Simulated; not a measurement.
# Formation energy of Te_O in Li₂O

Te on an O site (Te_O) in Li₂O (Fm3̄m), in a supercell of 81 atoms. The total energies were computed with r²SCAN, at geometries from PBEsol. Formation energies are given with chemical potentials of the pure elements. For O that is the O-rich limit. Other conditions shift all charge states alike, by an amount that depends on the compounds of Te too. The solid line is the lowest formation energy, dotted lines continue each charge state, and the slope is the charge.

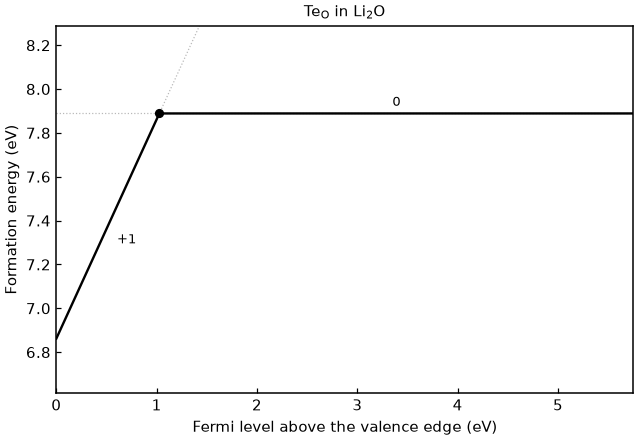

**Which charge state is the lowest with the Fermi level 2.3 eV above the valence edge, and what does the defect cost there?** 0, at 7.89 eV.

**Where is the level ε(+1/0)?** 1.03 eV above the valence edge, which is 4.72 eV below the conduction edge.

**Does it act as a donor or an acceptor when the Fermi level is in the middle of the gap?** Neither: it is neutral there.

Charge states from +1 to −1 were run. In charge state −1 carriers would sit in a band of the host, so it is left out. The corrections for finite cell size reach 0.85 eV. The gap is 5.75 eV in r²SCAN, as a rule still less than the measured one. The chemical potential of Te is that of the pure element; where a compound with the host's elements holds it more firmly, the true limit is lower, which raises all these energies alike and leaves the levels alone.

Wall times in the study that this comes from, which may hold more runs than are used here, all on 4 threads of Arm Neoverse V1, shared host:

| run | level | formula | atoms | charge | k-mesh | cutoff | wall time |
| --- | --- | --- | --- | --- | --- | --- | --- |
| SCF and fields at the nuclei | r2SCAN, spin-polarised | Li54TeO26 | 81 | -1 | 1×1×1 | 500 eV | 95 s |
| SCF | r2SCAN | Li54TeO26 | 81 | 0 | 1×1×1 | 500 eV | 29 s |
| SCF and fields at the nuclei | r2SCAN, spin-polarised | Li54TeO26 | 81 | +1 | 1×1×1 | 500 eV | 100 s |
| SCF and bands | r2SCAN | Li2O | 3 | 0 | 3×3×3 | 500 eV | 1.4 s |
| place-levels (post-processing) | r2SCAN | Li54TeO26 | 81 | 0 | – | – | 0.24 s |

Each time is that of one step. Some steps read the files of earlier runs, which need not all be listed here.
